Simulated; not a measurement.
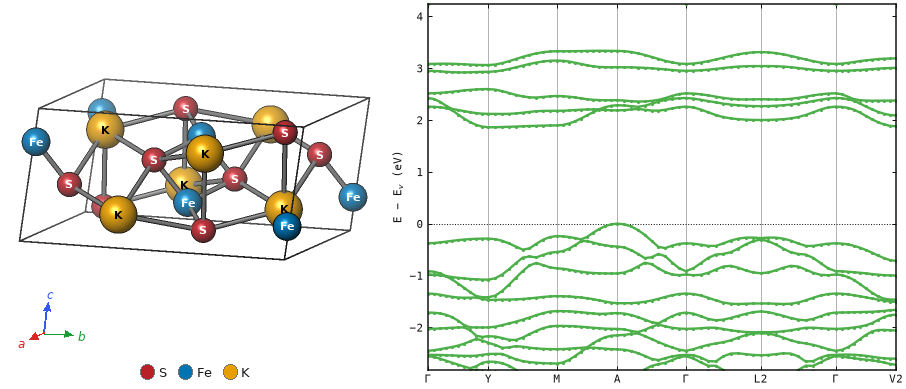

Band structure, beside the structure. Energies are counted from the top of the valence band. The path runs straight from each named point to the next.

Structure: KFeS₂, space group C2/c, 8 atoms in the cell.

Level of theory: DFT with r2SCAN, PAW plane waves, Ueff = 5.57 eV on Fe d, spin-polarised, 3×3×4 k mesh, Fermi-Dirac smearing of 0.1 eV.

Metal, semiconductor or insulator, and what is the gap?

A semiconductor. The gap along this path is 1.86 eV and indirect, from the valence-band top at A to the conduction-band bottom at Y; the smallest direct gap is 2.13 eV, at M.

The run is spin-polarised and the atoms carry moments, yet one set of bands shows. Why?

The order is antiferromagnetic: the moments cancel, and along this path the two spins have the same bands.

Gaps of Fe, Co and Ni magnets come out somewhat low on these PAW datasets. The cell is at 5 GPa in this functional.

Timing: the run behind this (8 atoms in its input) took 3.7 min on one thread (processor not recorded). The command was `dft run input.yaml --threads 1 --pin off --max-ram 2560MiB --backend cpu --events-out ev --progress --plain --runs-dir out`. The program was a development build.
